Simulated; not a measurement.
# How Ag expands on heating

Silver (Ag), cubic, space group Fm3̄m (No. 225); a = 4.055 Å. Computed with PBEsol phonons in the quasi-harmonic approximation.

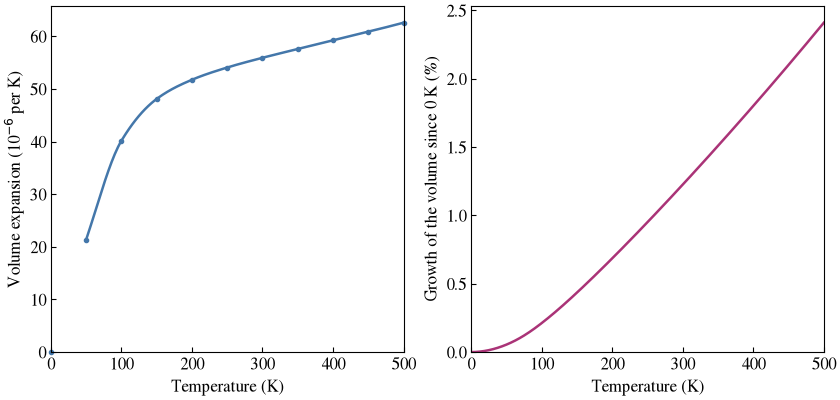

At 300 K the volume grows by 55.9 × 10⁻⁶ per kelvin, which is 18.6 × 10⁻⁶ for a length. From 0 to 500 K the volume grows by 2.41 % in all. The quasi-harmonic approximation behind this lets the phonons depend on the volume and on nothing else, which fails near melting.

Wall times in the study that this comes from, which may hold more runs than are used here (unnamed code, PBEsol, Ag, 1 atom), all on 8 threads of Arm Neoverse V1, shared host:

| run | k-mesh | cutoff | q-mesh | wall time |
| --- | --- | --- | --- | --- |
| SCF | 8×8×8 | 420 eV | – | 0.87 s |
| cell relaxation | 18×18×18 | 420 eV | – | 2.7 s |
| cell relaxation | 20×20×20 | 420 eV | – | 1.6 s |
| DFPT phonons and thermal expansion | 20×20×20 | 487.2 eV | 4×4×4 | 24 min |
